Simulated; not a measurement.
# The substitutional impurity Bi_P in AgP2 (P2_1/c) at charge 0

How does the lattice of AgP2 (P2_1/c) respond to Bi_P at charge 0, and which states lie at the filling edge? The model is a cell of 48 host atoms with 1 P taken out and 1 Bi put in.

Method: plane-wave PAW DFT, PBEsol; relaxation and single points of a defect supercell.

## 1. The structure

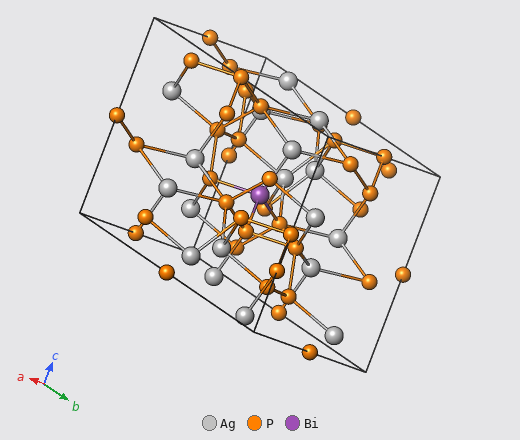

The cell as given, slightly off an axis (silver light grey, phosphorus orange, bismuth purple). Bonds to atoms that aren't drawn are left out. Some periodic images of atoms are drawn too.

The cell holds 48 atoms: 16 Ag, 31 P and 1 Bi. Its edges and angles: a = 12.702 Å, b = 9.214 Å, c = 12.702 Å, α = 114.0°, β = 133.4°, γ = 91.4°. It derives from AgP2 (space group P2_1/c). Nearest the centre at fractional (0.258, 0.505, 0.345): Bi30 at 0.00 Å, P37 at 2.20 Å, P34 at 2.21 Å, P21 at 2.23 Å, Ag16 at 2.46 Å, P46 at 3.31 Å, P25 at 3.47 Å, P27 at 3.47 Å.

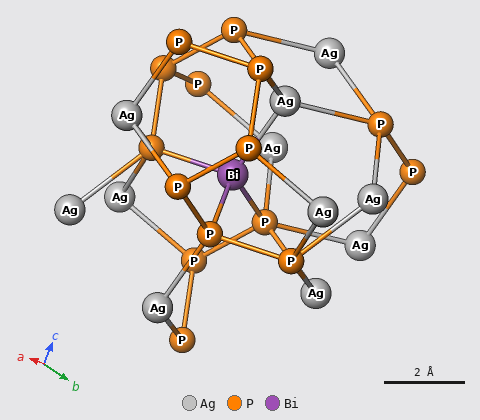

The atoms within 5 Å of the centre.

Known beforehand: the electronic dielectric constant, principal values (14.66, 15.66, 16.75), and the static one, (15.10, 17.79, 16.13), computed on the host (DFPT, PBEsol).

The cell's shortest repeat is 9.2 Å.

## 2. Geometry, PBEsol

Each atom starts 0.05 Å or so off its site in a random direction. Forces are taken at the zone centre alone.

Input file q0.relax/input.yaml:

```yaml
crystal:
  lattice:
    - [-9.24036559, 5.0204456, 7.12328091]
    - [3.04532869, -5.0204456, 7.10123043]
    - [9.24036559, 5.0204456, -7.12328091]
  atoms:
    - { symbol: Ag, position: [0.07277896, 0.47943383, 0.45230513] }
    - { symbol: Ag, position: [0.07277896, 0.97943383, 0.95230513] }
    - { symbol: Ag, position: [0.57277896, 0.47943383, 0.95230513] }
    - { symbol: Ag, position: [0.57277896, 0.97943383, 0.45230513] }
    - { symbol: Ag, position: [0.4728713, 0.27056617, 0.34334513] }
    - { symbol: Ag, position: [0.4728713, 0.77056617, 0.84334513] }
    - { symbol: Ag, position: [0.9728713, 0.27056617, 0.84334513] }
    - { symbol: Ag, position: [0.9728713, 0.77056617, 0.34334513] }
    - { symbol: Ag, position: [0.42722104, 0.02056617, 0.54769487] }
    - { symbol: Ag, position: [0.42722104, 0.52056617, 0.04769487] }
    - { symbol: Ag, position: [0.92722104, 0.02056617, 0.04769487] }
    - { symbol: Ag, position: [0.92722104, 0.52056617, 0.54769487] }
    - { symbol: Ag, position: [0.0271287, 0.22943383, 0.65665487] }
    - { symbol: Ag, position: [0.0271287, 0.72943383, 0.15665487] }
    - { symbol: Ag, position: [0.5271287, 0.22943383, 0.15665487] }
    - { symbol: Ag, position: [0.5271287, 0.72943383, 0.65665487] }
    - { symbol: P, position: [0.16018858, 0.25489508, 0.49687792] }
    - { symbol: P, position: [0.16018858, 0.75489508, 0.99687792] }
    - { symbol: P, position: [0.66018858, 0.25489508, 0.99687792] }
    - { symbol: P, position: [0.66018858, 0.75489508, 0.49687792] }
    - { symbol: P, position: [0.24198285, 0.49510492, 0.15529351] }
    - { symbol: P, position: [0.24198285, 0.99510492, 0.65529351] }
    - { symbol: P, position: [0.74198285, 0.49510492, 0.65529351] }
    - { symbol: P, position: [0.74198285, 0.99510492, 0.15529351] }
    - { symbol: P, position: [0.33981142, 0.24510492, 0.50312208] }
    - { symbol: P, position: [0.33981142, 0.74510492, 0.00312208] }
    - { symbol: P, position: [0.83981142, 0.24510492, 0.00312208] }
    - { symbol: P, position: [0.83981142, 0.74510492, 0.50312208] }
    - { symbol: P, position: [0.25801715, 0.00489508, 0.84470649] }
    - { symbol: P, position: [0.25801715, 0.50489508, 0.34470649] }
    - { symbol: P, position: [0.75801715, 0.00489508, 0.34470649] }
    - { symbol: P, position: [0.75801715, 0.50489508, 0.84470649] }
    - { symbol: P, position: [0.03504972, 0.01549928, 0.74790175] }
    - { symbol: P, position: [0.03504972, 0.51549928, 0.24790175] }
    - { symbol: P, position: [0.53504972, 0.01549928, 0.24790175] }
    - { symbol: P, position: [0.53504972, 0.51549928, 0.74790175] }
    - { symbol: P, position: [0.23240247, 0.23450072, 0.26955044] }
    - { symbol: P, position: [0.23240247, 0.73450072, 0.76955044] }
    - { symbol: P, position: [0.73240247, 0.23450072, 0.76955044] }
    - { symbol: P, position: [0.73240247, 0.73450072, 0.26955044] }
    - { symbol: P, position: [0.46495028, 0.48450072, 0.25209825] }
    - { symbol: P, position: [0.46495028, 0.98450072, 0.75209825] }
    - { symbol: P, position: [0.96495028, 0.48450072, 0.75209825] }
    - { symbol: P, position: [0.96495028, 0.98450072, 0.25209825] }
    - { symbol: P, position: [0.26759753, 0.26549928, 0.73044956] }
    - { symbol: P, position: [0.26759753, 0.76549928, 0.23044956] }
    - { symbol: P, position: [0.76759753, 0.26549928, 0.23044956] }
    - { symbol: P, position: [0.76759753, 0.76549928, 0.73044956] }
  supercell: [1, 1, 1]
  defects: [{ substitution: { at: 29, symbol: Bi } }]
basis:
  ecutwfc: 420
  xc_grid: 2
hamiltonian:
  xc: pbesol
kpoints:
  mp_grid: { grid: [1, 1, 1] }
scf:
  occupations: { method: fixed }
  max_iter: 100
output:
  forces: true
  charged_corrections:
    epsilon: [[14.66, 0.0, -0.04], [0.0, 16.75, 0.0], [-0.04, 0.0, 15.66]]
    static_epsilon: [15.1, 17.79, 16.13]
relax:
  f_tol: 0.02
  max_steps: 80
  random_displacement: { amplitude: 0.05, seed: 2218 }
checkpoint:
  write: "../q0.relax.run"
  compress: false
  write_wavefunctions: true
  write_every: 100000
```

Launch:

```console
> dft run input.yaml --threads 4 --pin off --max-ram 6594MiB --backend cpu --events-out ev --progress --plain --runs-dir out
```

Numbers of over 12 decimals in the logs are rounded to 6 here.

The log of the run:

```text
[... repeated set-up lines and file paths are left out, and long positions are rounded to six places ...]
Engine: dft, x86_64-unknown-linux-gnu
Pseudopotentials: kind: paw
Pseudopotential: Ag, paw, valence charge 19, recommended cutoff 420 eV (normal), Ag.paw
Pseudopotential: P, paw, valence charge 5, recommended cutoff 420 eV (normal), P.paw
Pseudopotential: Bi, paw, valence charge 15, recommended cutoff 420 eV (normal), Bi.paw
Functional definition: PBEsol
  exchange = pbesol_x
  correlation = pbesol_c
Crystal: 48 atoms, lattice volume = 876.677 Å³
Basis set: ecut = 420 eV, 17181 PW (Γ), exchange–correlation on 180×128×180 points (8 copies of the dense FFT grid, shifted against one another)
Bands: 285, of which v1, the nominal top of the filled ones, is band 237 counted from 1 (236 counted from 0)
Symmetry: 1 space group operations
k-points: 1
Non-local potential: Ag, projectors of the file, l = 0: 3, l = 1: 2, l = 2: 2, l = 3: 1
Non-local potential: P, projectors of the file, l = 0: 2, l = 1: 2, l = 2: 2
Non-local potential: Bi, projectors of the file, l = 0: 2, l = 1: 2, l = 2: 2, l = 3: 2
PAW form: soft (Blöchl's): semilocal exchange-correlation on the pseudo side does not see the compensation charge
PAW frozen core: Ag, regenerated for the run's functional, and the local potential with it (the file was generated under x = pbe(κ = 0.804, μ = 0.219515), c = pbe(β = 0.066725))
PAW frozen core: P, regenerated for the run's functional, and the local potential with it (the file was generated under x = pbe(κ = 0.804, μ = 0.219515), c = pbe(β = 0.066725))
PAW frozen core: Bi, regenerated for the run's functional, and the local potential with it (the file was generated under x = pbe(κ = 0.804, μ = 0.219515), c = pbe(β = 0.066725))
PAW one-centre angular grid: Ag, 590 points (default); XC on 64 Gauss nodes
PAW one-centre angular grid: P, 110 points (default); XC on 64 Gauss nodes
PAW one-centre angular grid: Bi, 590 points (default); XC on 64 Gauss nodes
Initial density: superposition of atomic densities (neutral atoms: chi_scale 0, normalization atom), corrected by the library's trained network
Initial wavefunctions: pseudopotential atomic-orbital guess
Functional: x = pbesol(κ = 0.804, μ = 0.123457), c = pbesol(β = 0.046)
SCF iter   1: F=—  HF=-155535.782920 eV  |F-HF|=—  |Δ(HF+E_count)|=         —  Δρ=6.55e-3  dr2=4.07e-1  ethr=1.77e-3  ⟨swp⟩=6.0  Hψ=992  notcnv=0  defer=45
preconditioner: auto → Resta (q_TF=auto, 2.463 Å⁻¹)  ε∞=8.4  [insulator: Δε(μ)=1.031 eV  Ē_g=8.467 eV  n_scr=214 (ndim 8)  ℏωp=23.0 eV  f_vac=0.001  ε∞_Penn≈8.4]
SCF iter   2: F=—  HF=-155535.687523 eV  |F-HF|=—  |Δ(HF+E_count)|=   9.54e-2  Δρ=2.67e-3  dr2=9.18e-2  ethr=8.59e-5  ⟨swp⟩=3.0  Hψ=454  notcnv=0  defer=46
SCF iter   3: F=—  HF=-155535.668326 eV  |F-HF|=—  |Δ(HF+E_count)|=   1.92e-2  Δρ=1.00e-3  dr2=1.19e-2  ethr=1.94e-5  ⟨swp⟩=3.0  Hψ=418  notcnv=0  defer=46
SCF iter   4: F=—  HF=-155535.665718 eV  |F-HF|=—  |Δ(HF+E_count)|=   2.61e-3  Δρ=2.54e-4  dr2=6.91e-4  ethr=2.51e-6  ⟨swp⟩=3.0  Hψ=396  notcnv=0  defer=46
SCF iter   5: F=—  HF=-155535.666107 eV  |F-HF|=—  |Δ(HF+E_count)|=   3.89e-4  Δρ=9.99e-5  dr2=1.03e-4  ethr=1.46e-7  ⟨swp⟩=2.0  Hψ=416  notcnv=0  defer=46
SCF iter   6: F=—  HF=-155535.666115 eV  |F-HF|=—  |Δ(HF+E_count)|=   8.01e-6  Δρ=5.16e-5  dr2=2.45e-5  ethr=2.18e-8  ⟨swp⟩=2.0  Hψ=480  notcnv=0  defer=46
SCF iter   7: F=-155535.666113 eV  HF=-155535.666113 eV  |F-HF|=1.38e-7  |Δ(HF+E_count)|=   2.12e-6  Δρ=1.25e-5  dr2=1.13e-6  ethr=2.11e-9  ⟨swp⟩=5.0  Hψ=925  notcnv=0
SCF 1 converged in 7 iterations: F = -155535.666113 eV  dr2 = 1.13e-6
  greatest PAW one-centre occupation: 1.001 electrons in one spin orbital (limit 2), on the Ag atom at site 13 (counted from 0), in its partial waves of l = 0
relax step   1: F+E_penalty+E_count = -155535.66611281 eV  Δ(F+E_penalty+E_count) = +0.000e0 eV  max|allowed force component| = 5.965e0 eV/Å  Δτ_max = 0.0000 Å  (7 SCF iters, dr2 threshold 1.00e-5 eV, accepted)
[... the SCF cycles and remarks between the steps are left out from here to the last step ...]
relax step   2: F+E_penalty+E_count = -155539.25434989 eV  Δ(F+E_penalty+E_count) = -3.588e0 eV  max|allowed force component| = 1.660e0 eV/Å  Δτ_max = 0.1913 Å  (6 SCF iters, dr2 threshold 1.00e-4 eV, accepted)
relax step   3: F+E_penalty+E_count = -155540.17638917 eV  Δ(F+E_penalty+E_count) = -9.220e-1 eV  max|allowed force component| = 6.739e-1 eV/Å  Δτ_max = 0.1948 Å  (5 SCF iters, dr2 threshold 1.00e-4 eV, accepted)
relax step   4: F+E_penalty+E_count = -155540.44463706 eV  Δ(F+E_penalty+E_count) = -2.682e-1 eV  max|allowed force component| = 5.012e-1 eV/Å  Δτ_max = 0.2000 Å  (6 SCF iters, dr2 threshold 3.52e-5 eV, accepted)
relax step   5: F+E_penalty+E_count = -155540.55141886 eV  Δ(F+E_penalty+E_count) = -1.068e-1 eV  max|allowed force component| = 1.298e-1 eV/Å  Δτ_max = 0.1355 Å  (5 SCF iters, dr2 threshold 4.14e-5 eV, accepted)
relax step   6: F+E_penalty+E_count = -155540.56375812 eV  Δ(F+E_penalty+E_count) = -1.234e-2 eV  max|allowed force component| = 9.498e-2 eV/Å  Δτ_max = 0.0451 Å  (7 SCF iters, dr2 threshold 1.13e-6 eV, accepted)
relax step   7: F+E_penalty+E_count = -155540.56697715 eV  Δ(F+E_penalty+E_count) = -3.219e-3 eV  max|allowed force component| = 8.564e-2 eV/Å  Δτ_max = 0.0527 Å  (7 SCF iters, dr2 threshold 6.05e-7 eV, accepted)
relax step   8: F+E_penalty+E_count = -155540.56755760 eV  Δ(F+E_penalty+E_count) = -5.805e-4 eV  max|allowed force component| = 3.329e-2 eV/Å  Δτ_max = 0.0306 Å  (5 SCF iters, dr2 threshold 3.93e-6 eV, accepted)
SCF iter   1: F=—  HF=-155540.570089 eV  |F-HF|=—  |Δ(HF+E_count)|=         —  Δρ=5.93e-4  dr2=2.14e-3  ethr=4.17e-6  ⟨swp⟩=6.0  Hψ=658  notcnv=0  defer=46
SCF iter   2: F=—  HF=-155540.569591 eV  |F-HF|=—  |Δ(HF+E_count)|=   4.97e-4  Δρ=3.29e-4  dr2=6.36e-4  ethr=4.52e-7  ⟨swp⟩=3.0  Hψ=486  notcnv=0  defer=46
SCF iter   3: F=—  HF=-155540.569440 eV  |F-HF|=—  |Δ(HF+E_count)|=   1.52e-4  Δρ=6.17e-5  dr2=3.54e-5  ethr=1.34e-7  ⟨swp⟩=2.0  Hψ=463  notcnv=0  defer=46
SCF iter   4: F=—  HF=-155540.569853 eV  |F-HF|=—  |Δ(HF+E_count)|=   4.13e-4  Δρ=2.86e-5  dr2=8.03e-6  ethr=7.46e-9  ⟨swp⟩=2.0  Hψ=477  notcnv=0  defer=46
SCF iter   5: F=—  HF=-155540.569852 eV  |F-HF|=—  |Δ(HF+E_count)|=   1.19e-6  Δρ=8.19e-6  dr2=9.43e-7  ethr=1.69e-9  ⟨swp⟩=2.0  Hψ=458  notcnv=0  defer=46
SCF iter   6: F=—  HF=-155540.569852 eV  |F-HF|=—  |Δ(HF+E_count)|=   3.06e-8  Δρ=3.78e-6  dr2=1.96e-7  ethr=1.99e-10  ⟨swp⟩=3.0  Hψ=546  notcnv=0  defer=46
SCF iter   7: F=-155540.569852 eV  HF=-155540.569852 eV  |F-HF|=1.15e-8  |Δ(HF+E_count)|=   1.66e-8  Δρ=1.32e-6  dr2=1.91e-8  ethr=2.11e-11  ⟨swp⟩=4.0  Hψ=897  notcnv=0
SCF 9 converged in 7 iterations: F = -155540.569852 eV  dr2 = 1.91e-8
relax step   9: F+E_penalty+E_count = -155540.56985173 eV  Δ(F+E_penalty+E_count) = -2.294e-3 eV  max|allowed force component| = 1.032e-2 eV/Å  Δτ_max = 0.0181 Å  (7 SCF iters, accepted)
NSCF: frozen V_eff on 1 k-points
the band table was solved once a step of the walk had ended and its energy, with any forces and stress, was formed, with the checks that follow a solve (1148 applications of the Hamiltonian). They found nothing against the state; [...]
SCF converged after 7 iterations
Free energy (F): -155540.569852 eV
Harris-Foulkes:  -155540.569852 eV  (|F-HF|=1.15e-8)
Internal energy: -155540.569852 eV  (E = F + TS)
E sigma→0 (E₀):  -155540.569852 eV
Fermi energy:    10.606522 eV
--- Per-component energies (eV) ---
  E_band       = -5254.482030
  E_kinetic    = 10940.121470
  E_local      = -57417.784903  (includes V_loc(G=0)·N_el)
  E_nonlocal   = 2926.142399
  E_hartree    = 25590.552744
  E_xc         = -4992.867047
  E_vxc        = -5792.700741  (∫ρ·V_xc dr)
  E_paw        = -89033.700114  (= ΣΔE_a)
  E_vpaw       = -7091.365236  (= ΣTr[D̂ρ^β])
  E_aug_tail   = 0.004312  (compensation charges beyond the density's cutoff)
  E_ewald      = -43559.721267
  E_core_change = 6.682555  (= ΣΔE_core)
  E_smearing   = -0.000000  (= −TS)
  E_closure    = 0.000000  (closes the sum)
  Σ components = -155540.569852   (vs F -155540.569852, Δ=0.00e0)
--- Forces (eV/Å), atoms counted from 1 ---
  atom   1  Ag     0.00014860    -0.00139030     0.00016421
  atom   2  Ag     0.00084811     0.00482340    -0.00153059
  [... 13 atoms left out ...]
  atom  16  Ag    -0.00298906     0.00733306    -0.00542681
  [... 4 atoms left out ...]
  atom  21  P     -0.00744845     0.00627191    -0.00224745
  [... 3 atoms left out ...]
  atom  25  P     -0.00892988    -0.00959957     0.00556928
  [... 1 atom left out ...]
  atom  27  P     -0.00672241     0.00528413    -0.00298241
  [... 2 atoms left out ...]
  atom  30  Bi     0.00468544    -0.00396790     0.00254456
  [... 3 atoms left out ...]
  atom  34  P      0.00282727     0.00337201    -0.00354228
  [... 2 atoms left out ...]
  atom  37  P     -0.00012901     0.01031784    -0.00180037
  [... 3 atoms left out ...]
  atom  41  P      0.00042666    -0.00128727    -0.00377764
  [... 4 atoms left out ...]
  atom  46  P     -0.00433836    -0.00172137     0.00176606
  [... 2 atoms left out ...]
  max |Σ_I F_I| component: 9.74e-6 eV/Å
--- Band table (eV) ---
  k-point 0: bands = ["-81.4306", "-81.3657", "-81.3360", "-81.3272", [... 277 left out ...] "15.3758", "15.5175", "15.5561", "15.5954"]
--- Relaxed structure (9 steps of the walk, 9 accepted, 0 SCFs on fresh bases) ---
  F+E_penalty+E_count = -155540.56985173 eV   max|allowed force component| = 1.032e-2 eV/Å
  atoms:
    - { symbol: Ag, position: [0.076415, 0.483828, 0.457269] }
    - { symbol: Ag, position: [0.078844, 0.996750, 0.956522] }
    [... 13 atoms left out ...]
    - { symbol: Ag, position: [0.603680, 0.781502, 0.751954] }
    [... 4 atoms left out ...]
    - { symbol: P, position: [0.236555, 0.499191, 0.137041] }
    [... 3 atoms left out ...]
    - { symbol: P, position: [0.346978, 0.233741, 0.512714] }
    [... 1 atom left out ...]
    - { symbol: P, position: [0.837780, 0.245366, 0.007185] }
    [... 2 atoms left out ...]
    - { symbol: Bi, position: [0.288304, 0.546484, 0.386669] }
    [... 3 atoms left out ...]
    - { symbol: P, position: [0.008525, 0.523113, 0.239699] }
    [... 2 atoms left out ...]
    - { symbol: P, position: [0.241273, 0.215941, 0.278550] }
    [... 3 atoms left out ...]
    - { symbol: P, position: [0.463020, 0.483300, 0.251143] }
    [... 4 atoms left out ...]
    - { symbol: P, position: [0.266391, 0.770982, 0.221310] }
    [... 2 atoms left out ...]
```

It took 20 s on 4 threads of AMD EPYC 9R45, shared host; peak memory 1.3 GiB.

Relaxation path:

```csv
step,energy less that of the first step (eV),largest force component (eV/Å)
1,0.0000,5.9646
2,-3.5882,1.6600
3,-4.5103,0.6739
4,-4.7785,0.5012
5,-4.8853,0.1298
6,-4.8976,0.0950
7,-4.9009,0.0856
8,-4.9014,0.0333
9,-4.9037,0.0103
```

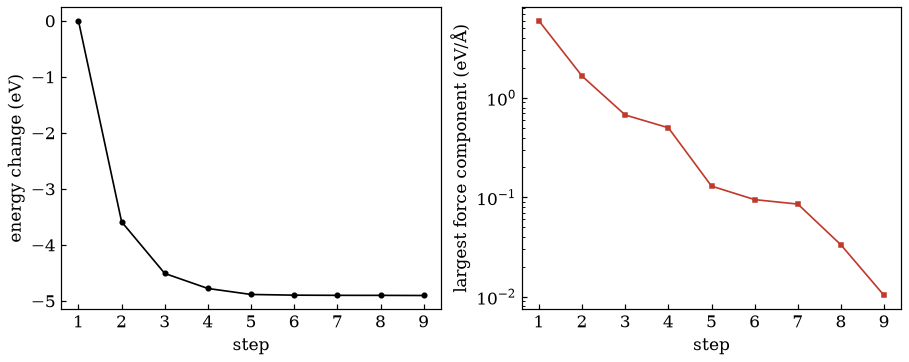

Energy and largest force along the relaxation.

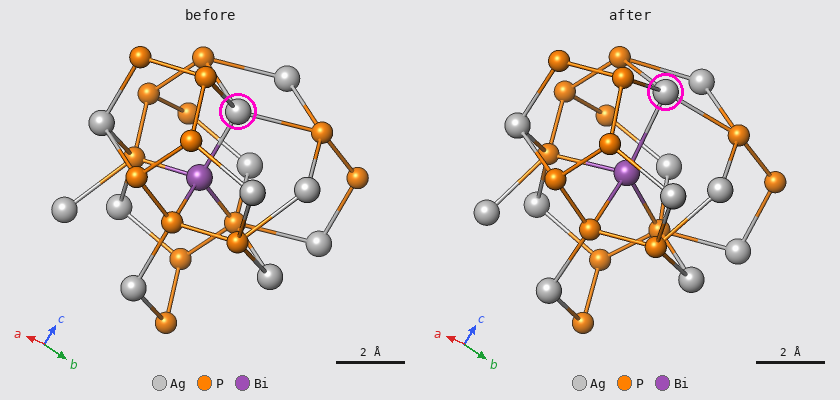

Before and after: the atoms that start within 5 Å of the centre. Ag16, which moves most, is ringed if it is among them.

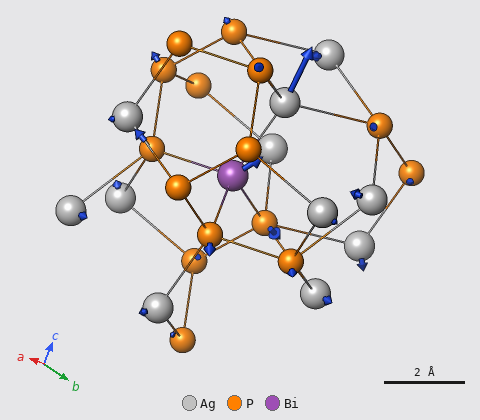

Displacements in the relaxation from the typed sites near the centre, exaggerated, the mean shift taken out; the longest in the cell stands for 0.72 Å.

The atoms that moved most (Å, from the sites as typed, ahead of the random displacement, the mean shift of all atoms taken out):

```csv
atom,dx,dy,dz,length
Ag16,0.328,0.596,0.234,0.719
Bi30,0.230,0.149,0.210,0.345
P34,0.188,-0.218,-0.079,0.298
P37,-0.059,0.178,-0.135,0.231
P21,-0.110,-0.144,0.118,0.217
Ag9,-0.076,0.062,-0.170,0.196
Ag8,-0.005,-0.188,0.010,0.188
Ag6,-0.046,-0.021,-0.166,0.173
```

The largest force component ends at 0.0103 eV/Å, within the tolerance of 0.02 eV/Å. The energy fell by 4.90 eV, counted from the randomly displaced start.

Neighbours of Bi30 at the end:

```csv
atom,distance (Å)
P21,2.583
P34,2.583
P37,2.627
Ag16,2.849
P46,3.395
Ag1,3.471
Ag9,3.520
P42,3.542
P41,3.567
P36,3.597
```

(Part 1 of 2 ends here.)

[Logs are printed without paths, hosts, clocks, repeated set-up lines and the standing remarks that a program may print on its own settings, such as how far it seeks lower states.]

[Hosts, paths, dates, database ids (printed as entryN), source tags and the programs' standing remarks are cut or masked in the printed files.]

[A defect's name tells the site on which it was built; relaxed atoms can leave that site.]

[For some hosts the program warned that the k-mesh of the response run may be too coarse for force constants and the static dielectric constant; such warnings are not shown here.]
